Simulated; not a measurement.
# Charge states of V_Zn in ZnS

A Zn vacancy (V_Zn) in ZnS (F4̄3m), in a supercell of 54 atoms. The energies are r²SCAN results of an electronic-structure code. Zero on the horizontal axis is the valence edge.

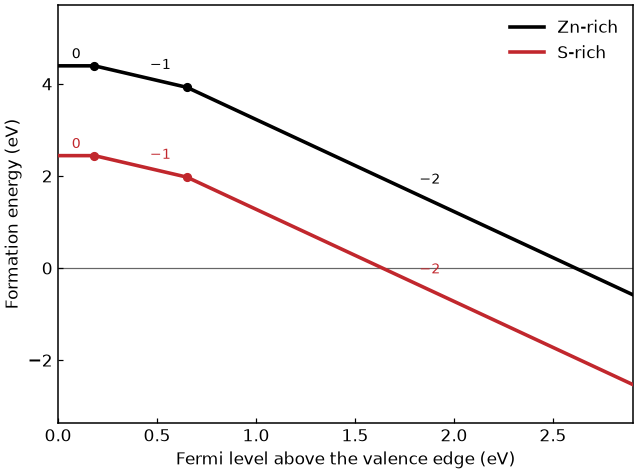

From the valence edge to the conduction edge the lowest charge state goes 0 → −1 → −2. The transition levels are ε(0/−1) = 0.18 eV and ε(−1/−2) = 0.65 eV, counted from the valence edge. ε(0/−1) lies so close to a band edge that a cell of 54 atoms can't tell it from a shallow level. Going from Zn-rich to S-rich conditions lowers all formation energies by 1.95 eV and leaves the transition levels where they are. Under Zn-rich and S-rich conditions the energy falls below zero for some positions of the Fermi level, where the crystal would take up the defect by itself. Compounds other than the host aren't considered in these limits. Charge states from +1 to −2 were run. In charge state +1 carriers would sit in a band of the host, so it is left out. Charged states carry corrections for the periodic images and the potential's zero, of up to 1.29 eV. The gap is 2.91 eV in r²SCAN, as a rule still less than the measured one.

Unless a measurement is named, the values are calculated.

Wall times in the study that this comes from, which may hold more runs than are used here, all on 4 threads of Arm Neoverse V2, shared host:

| run | level | formula | atoms | charge | k-mesh | cutoff | runs | wall time |
| --- | --- | --- | --- | --- | --- | --- | --- | --- |
| relaxation of atoms | r2SCAN | Zn26S27 | 53 | -2 | 1×1×1 | 500 eV | 1 | 2.6 min |
| relaxation of atoms | r2SCAN, spin-polarised | Zn26S27 | 53 | -1 | 1×1×1 | 500 eV | 1 | 14 min |
| relaxation of atoms | r2SCAN | Zn26S27 | 53 | 0 | 1×1×1 | 500 eV | 1 | 4.7 min |
| relaxation of atoms | r2SCAN, spin-polarised | Zn26S27 | 53 | +1 | 1×1×1 | 500 eV | 1 | 15 min |
| relaxation of atoms | r2SCAN, spin-polarised | Zn26S27 | 53 | 0 | 1×1×1 | 500 eV | 1 | 7.6 min |
| relaxation of atoms and bands | r2SCAN | ZnS | 2 | 0 | 3×3×3 | 500 eV | 1 | 2.4 s |
| SCF, from a saved state | r2SCAN | Zn26S27 | 53 | -2 | 2×2×2 | 500 eV | 1 | 2.3 min |
| SCF, from a saved state | r2SCAN | Zn26S27 | 53 | 0 | 2×2×2 | 500 eV | 4 | 3.2 to 3.8 min each |
| SCF and fields at the nuclei, from a saved state | r2SCAN, spin-polarised | Zn26S27 | 53 | -1 | 2×2×2 | 500 eV | 1 | 6.2 min |
| SCF and fields at the nuclei, from a saved state | r2SCAN, spin-polarised | Zn26S27 | 53 | +1 | 2×2×2 | 500 eV | 1 | 6.7 min |
| SCF and fields at the nuclei, from a saved state | r2SCAN, spin-polarised | Zn26S27 | 53 | 0 | 2×2×2 | 500 eV | 1 | 7.8 min |
| SCF and bands | r2SCAN | ZnS | 2 | 0 | 6×6×6 | 500 eV | 1 | 2.4 s |
| place-levels (post-processing) | r2SCAN | Zn26S27 | 53 | 0 | – | – | 1 | 0.42 s |

Each time is that of one step. Some steps read the files of earlier runs, which need not all be listed here.
